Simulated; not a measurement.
# K_Pd in K2PdCl4 (P4/mmm), charge 0, part 3 of 3

Aim: the structure, spin and electronic states of K_Pd in K2PdCl4 (P4/mmm) with charge 0. The model is a cell of 56 host atoms with 1 Pd taken out and 1 K put in.

Plane-wave PAW DFT, PBEsol; relaxation and single points of a defect supercell.

So far: The starting structure; Geometry, PBEsol; Relaxation.

## Step 4: Single point on the relaxed structure

Level of this step: plane-wave PAW DFT, PBEsol; single point of a neutral defect supercell on the structure relaxed with PBEsol.

Defect states can disperse in a cell of this size, so the energy is taken again at a 2×2×2 shifted mesh, on the relaxed structure. This run also reports how far each state near the gap is spread, and the spin density at the nuclei.

The sampling is now a 2×2×2 shifted mesh.

Input file q0_M1.point/input.yaml:

```yaml
crystal:
  checkpoint: "../q0_M1.relax_smeared.run"
  host: checkpoint
basis:
  ecutwfc: 420
  xc_grid: 2
hamiltonian:
  xc: pbesol
kpoints:
  mp_grid: { grid: [2, 2, 2], shift: [0.5, 0.5, 0.5] }
magnetization:
  spin_polarized: true
  initial_magnetization: 1
  spin_locking: { lock_magnetization: hard }
scf:
  occupations: { method: fermi_dirac, width: 0.01 }
  max_iter: 100
output:
  forces: true
  eigenvalues: true
  charged_corrections:
    epsilon: [2.99, 2.99, 2.47]
    static_epsilon: [5.62, 5.62, 4.55]
    defect_position: [0.5, 0.5, 0.5]
  eigenstates: { localisation: true }
  populations: true
  efg: {}
  band_densities: [{ bands: [v1, v1] }, { bands: [c1, c1] }]
  write_density: true
  write_potential: true
  volumetric_format: npy
  elf: true
checkpoint:
  read: "../q0_M1.relax_smeared.run"
  write: "../q0_M1.point.run"
  compress: false
  write_wavefunctions: false
  write_every: 100000
```

Command:

```console
> dft run input.yaml --threads 4 --pin off --max-ram 7536MiB --backend cpu --events-out ev --progress --plain --runs-dir out
```

Numbers of over 12 decimals in the logs are rounded to 6 here.

The log of the run:

```text
[...]
crystal.checkpoint: the structure is that of <dir>, a `relax` run, at its step 11: its result, under pbesol at a charge of 0 e; 56 atoms read, 0 with a starting moment; crystal.structure_sha256 for this input is
Pd: output.efg is read without spin–orbit coupling, which moves field gradients at and beside such atoms by some per cent and up to a factor of two; PAW files take it under magnetization.noncollinear and magnetization.spin_orbit
[...]
Crystal: 56 atoms, lattice volume = 1599.623 Å³
Basis set: ecut = 420 eV, 31131 PW (Γ), exchange–correlation on 144×144×240 points (8 copies of the dense FFT grid, shifted against one another)
Bands: 308, of which v1, the nominal top of the filled ones, is band 252 counted from 1 (251 counted from 0)
Symmetry: 1 space group operations
[...]
k-points: 4 of 8 (time reversal used)
[...]
SCF iter  17: F=-108142.647629 eV  HF=-108142.647629 eV  |F-HF|=3.32e-9  |Δ(HF+E_count)|=  1.16e-10  Δρ=2.84e-7 (↑1.16e-7 ↓2.84e-7)  dr2=6.01e-9  dr2_m=2.57e-10  M=1.000 μB ∫|m|=1.041 μB  ethr=4.72e-12  ⟨swp⟩=5.5  Hψ=10350  notcnv=0
SCF 1 converged in 17 iterations: F = -108142.647629 eV  dr2 = 6.01e-9
[...]
WARN: The input density's exchange-correlation potential varies sharply where the density is thin. Do not read a vacuum level from v_tot or v_xc, or from such a field of the output density. [...]
SCF converged after 17 iterations
Stability checked in part: among states of this total moment the steps that led to this state did not find it unstable. No probe was made; neither looks for a lower state of another moment (fixed_total_moment; see scf.lower_state_search)
Magnetization: 1.0000 μB (252.0000 up, 251.0000 down)
Absolute magnetization: 1.0405 μB (∫|ρ↑−ρ↓|, with the PAW one-centre terms)
[...]
Per-site moments (μB) at R_I (Å): [(7.337789400791032e-5, 1.307973), (7.330788340186024e-5, 1.307897), (7.375486564725295e-5, 1.307385), [... 53 left out ...]
Free energy (F): -108142.647629 eV
[...]
Internal energy: -108142.629191 eV  (E = F + TS)
E sigma→0 (E₀):  -108142.638410 eV
Entropy (-TS):   -0.018438 eV (-0.329 meV/atom)
Fermi energy:    2.512325 (↑ 3.385368, ↓ 2.512325) eV
[...]
--- Forces (eV/Å), atoms counted from 1 ---
  atom   1  K      0.00019742     0.00001057    -0.00680494
  atom   2  K      0.00017546    -0.00034029    -0.00619223
  [... 12 atoms left out ...]
  atom  15  K      0.00007890    -0.00043785     0.00048495
  atom  16  K      0.00026940    -0.00185803     0.00112675
  atom  17  K     -0.00004813    -0.00658261    -0.00112581
  atom  18  K     -0.00013627     0.00543493    -0.00062971
  [... 11 atoms left out ...]
  atom  30  K     -0.00209846     0.00075026     0.00226733
  [... 3 atoms left out ...]
  atom  34  K     -0.00145351     0.00156748     0.00913305
  [... 1 atom left out ...]
  atom  36  Cl     0.00042448    -0.00213042    -0.00644200
  [... 1 atom left out ...]
  atom  38  Cl    -0.00055821     0.00284276    -0.00790651
  atom  39  Cl     0.00062877    -0.00271585    -0.00677209
  [... 2 atoms left out ...]
  atom  42  Cl    -0.00069900     0.00032758    -0.00721827
  [... 14 atoms left out ...]
  max |Σ_I F_I| component: 1.49e-5 eV/Å
--- PAW observables at the nuclei: V_zz in 10²¹ V/m², potentials from the cell's mean, atoms counted from 1 ---
  [... 28 lines on atoms farther from the defect left out ...]
  atom  15  K  V_zz =    +0.431584   η = 0.5308   by run symmetry: allowed
            electrostatic potential = -2063.491057 V   contact ρ = 34665.274619 e/Å³   contact ρ_s (e/Å³): all electrons -0.004357, valence -0.004162
  atom  16  K  V_zz =    +0.433663   η = 0.5286   by run symmetry: allowed
[...]
atom  17  K  V_zz =    +0.450019   η = 0.4932   by run symmetry: allowed
[...]
atom  18  K  V_zz =    +0.437557   η = 0.4978   by run symmetry: allowed
[...]
atom  30  K  V_zz =    +0.716453   η = 0.3528   by run symmetry: allowed
[...]
atom  34  K  V_zz =    +3.166055   η = 0.0092   by run symmetry: allowed
[...]
atom  36  Cl V_zz =    -1.308409   η = 0.5912   by run symmetry: allowed
[...]
atom  38  Cl V_zz =    -1.310386   η = 0.5955   by run symmetry: allowed
[...]
atom  39  Cl V_zz =    -1.297658   η = 0.5907   by run symmetry: allowed
[...]
atom  42  Cl V_zz =    -1.301295   η = 0.5999   by run symmetry: allowed
[...]
--- Band table (eV; the first three rows and the last of 8) ---
[...]
[... further k-points left out ...]
--- Löwdin populations: 56 sites ---
  site symbol       q [e]    m [muB]
     0      K      8.2837    -0.0001
     1      K      8.2837    -0.0001
  [... 12 atoms left out ...]
    14      K      8.2710    -0.0002
    15      K      8.2711    -0.0002
    16      K      8.2708    -0.0003
    17      K      8.2709    -0.0003
  [... 11 atoms left out ...]
    29      K      8.2679    -0.0002
  [... 3 atoms left out ...]
    33      K      8.2817     0.0002
  [... 1 atom left out ...]
    35     Cl      7.6769     0.0494
  [... 1 atom left out ...]
    37     Cl      7.6769     0.0494
    38     Cl      7.6769     0.0494
  [... 2 atoms left out ...]
    41     Cl      7.6769     0.0494
  [... 14 atoms left out ...]
  spilling = 0.005614 (of n_electrons = 503.000000)
--- Band densities, each state counted as filled ---
  window                                       electrons  max residual (eV)  cut levels
  bands: [v1, v1]                    1.000000 + 1.000000             7.1e-9           0
  bands: [c1, c1]                    1.000000 + 1.000000             2.6e-5           0
```

Elapsed: 9.2 min, on 4 threads of Arm Neoverse V2, shared host; peak memory 6 GiB; 36 min of CPU time.

Reading the cycles: dr2 is the Hartree energy of the density residual (eV), the measure of convergence; HF is the Harris–Foulkes estimate of the energy, which meets the free energy F at convergence.

Under PBEsol at a 2×2×2 shifted mesh the largest force component on this structure is 0.02 eV/Å.

States next to the filling edge at the first k-point, on the run's own zero (eigenstates.tsv). The participation number counts the atoms that a state is spread over, of 56; bands count from 0.

```
spin  band  energy (eV)  occupation  participation  largest share on  share
down   246        2.444        1.00           11.3               Pd6   0.19
down   247        2.447        1.00            9.8              Cl36   0.15
down   248        2.459        0.99           14.0              Pd20   0.15
down   249        2.499        0.79           10.4              Pd33   0.23
down   250        2.502        0.73           10.7              Pd33   0.22
down   251        2.513        0.48           16.0              Pd33   0.18
down   252        4.317        0.00           11.1               Pd5   0.20
down   253        4.381        0.00           10.6              Pd48   0.19
down   254        4.430        0.00            8.9              Pd20   0.20
down   255        4.702        0.00            9.4               Pd6   0.22
down   256        4.739        0.00            9.3              Pd47   0.20
  up   246        2.392        1.00           17.7              Pd33   0.11
  up   247        2.400        1.00            6.0              Cl36   0.21
  up   248        2.411        1.00           17.0              Pd33   0.12
  up   249        2.431        1.00            9.8              Pd33   0.18
  up   250        2.443        1.00           12.3              Pd20   0.18
  up   251        2.461        1.00           18.0               Pd6   0.13
  up   252        4.309        0.00           11.3               Pd5   0.19
  up   253        4.372        0.00           11.0              Pd48   0.18
  up   254        4.410        0.00            9.9              Pd19   0.20
  up   255        4.693        0.00            9.6               Pd6   0.21
  up   256        4.730        0.00            9.5              Pd47   0.19
```

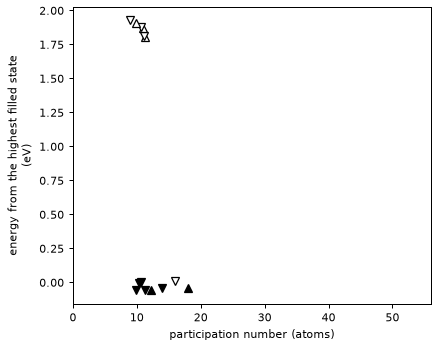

States next to the filling edge at the first k-point: energy against spread. Filled marks are occupied, open marks empty; triangles up and down are the spins.

Valence electrons by atom (Löwdin), nearest atoms first, with the excess over far atoms of the same element, which can also hold differences between inequivalent host sites (the log counts sites from 0):

```
atom  distance from the centre (Å)  electrons  excess
 K34                          0.85      8.282  -0.003
Cl36                          2.76      7.677   0.167
Cl38                          2.76      7.677   0.167
Cl39                          2.77      7.677   0.167
Cl42                          2.77      7.677   0.167
 K16                          3.88      8.271  -0.013
 K17                          3.88      8.271  -0.013
 K18                          3.88      8.271  -0.013
```

The largest moments in the atoms' spheres: Pd33 0.19, Pd19 0.09, Cl38 0.04, Cl42 0.04, Cl39 0.04, Cl36 0.04 μB.

Contact couplings A = (2/3) μ0 ge μB gN μN ρs / (2S h), for each element's most abundant magnetic isotope:

```
atom  isotope  distance from the centre (Å)  contact spin density (e/Å³)  A (MHz)
Pd19    105Pd                          8.08                       -0.107      3.2
Pd33    105Pd                          6.99                      -0.0848      2.6
Pd20    105Pd                          4.21                      -0.0585      1.8
Cl41     35Cl                          5.61                       0.0228      1.5
Cl37     35Cl                          5.62                       0.0227      1.5
Cl40     35Cl                          5.61                       0.0227      1.5
Cl35     35Cl                          5.62                       0.0226      1.5
 Pd6    105Pd                          8.16                      -0.0422      1.3
Cl38     35Cl                          2.76                       0.0149      1.0
Cl36     35Cl                          2.76                       0.0149      1.0
```

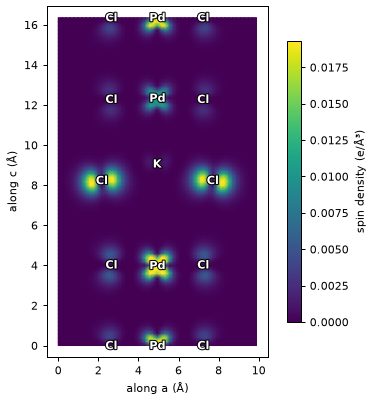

Spin density in the ac plane at fractional y = 0.500, through the centre, with atoms of Pd and Cl and K within 0.45 Å of it.

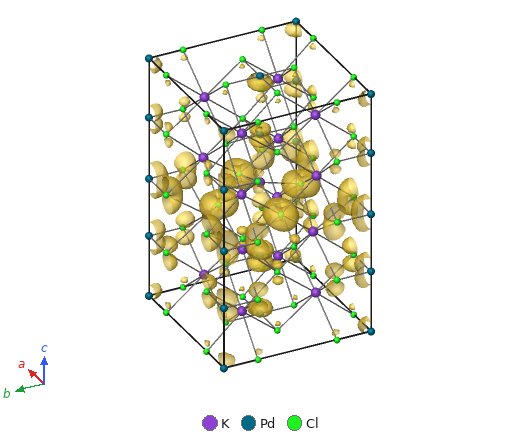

Surface of spin density = 0.0034 e/Å³, which holds about 70 % of the integral of its size.

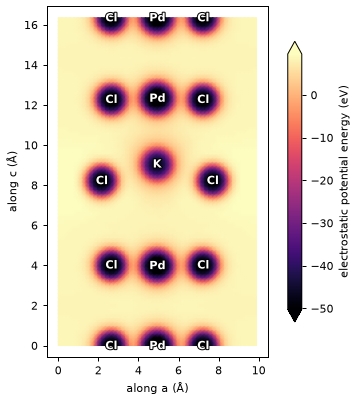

Electrostatic potential energy in the ac plane at fractional y = 0.500, through the centre, with atoms of Pd and Cl and K within 0.45 Å of it. With pseudopotentials it is smooth inside the atoms' cores, unlike the true potential.

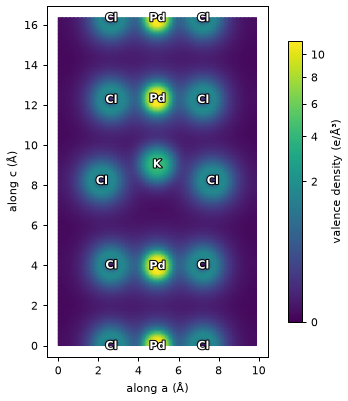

Valence density in the ac plane at fractional y = 0.500, through the centre, with atoms of Pd and Cl and K within 0.45 Å of it. It is the smooth field of the valence electrons, not physical close to the nuclei. The colour scale is stretched toward low values.

From the caveats of place-levels on the PBEsol run of this state at a 2×2×2 shifted mesh, each cut to its opening words:

- charge 0 (1 μB): its alignment with the host at atomic sites is doubtful: the mean over the far sites moves by +0.0546 eV from their farther parts to their nearer, more than [...]

## Step 5: Summary of results

| Quantity | Value |
| --- | --- |
| charge | 0 |
| total moment | 1.00 μB, locked in the input |
| energy gained in the first finished relaxation of this state as set up | 4.14 eV, from the randomly displaced start |
| largest displacement from the ideal sites | 0.86 Å |
| neighbours of K34 | Cl 2.88, Cl 2.88, Cl 2.88, Cl 2.88, Pd 3.29, K 3.72, K 3.72, K 3.73, K 3.73 Å |
| move of K34 off its site | 0.86 Å |
| states at the filling edge | filled in part |
| largest moment in an atom's sphere | 0.19 μB on Pd33 |

At charge 0 the cell relaxes by 4.14 eV from its start (a figure that depends in part on that start) in its first finished relaxation; after the last one (PBEsol) atoms stand up to 0.86 Å from the ideal sites. place-levels (PBEsol) holds charge 0 at 1 μB, and puts (0/−1) at 0.11 eV above the valence top, with a gap of 1.53 eV. The energy fell by 4.141 eV from the randomly displaced start; against the sites as typed, K34 ends farthest off, by 0.86 Å, once the mean shift is taken out. K34 ends 0.85 Å from where it was put, so the defect's name tells the start alone. Under PBEsol at a 2×2×2 shifted mesh, some levels at the filling edge are filled in part, under a smearing of 0.01 eV. Fixed occupations did not converge here, and a width of 0.01 eV did. What this leaves open: PBEsol makes the gap too small and tends to spread out bound carriers; spin–orbit coupling, which can matter with heavy atoms, is left out.

[Logs are printed without paths, hosts, clocks, repeated set-up lines and the standing remarks that a program may print on its own settings, such as how far it seeks lower states.]

[Hosts, paths, dates, database ids (printed as entryN), source tags and the programs' standing remarks are cut or masked in the printed files.]

[A defect's name tells the site on which it was built; relaxed atoms can leave that site.]

[For some hosts the program warned that the k-mesh of the response run may be too coarse for force constants and the static dielectric constant; such warnings are not shown here.]
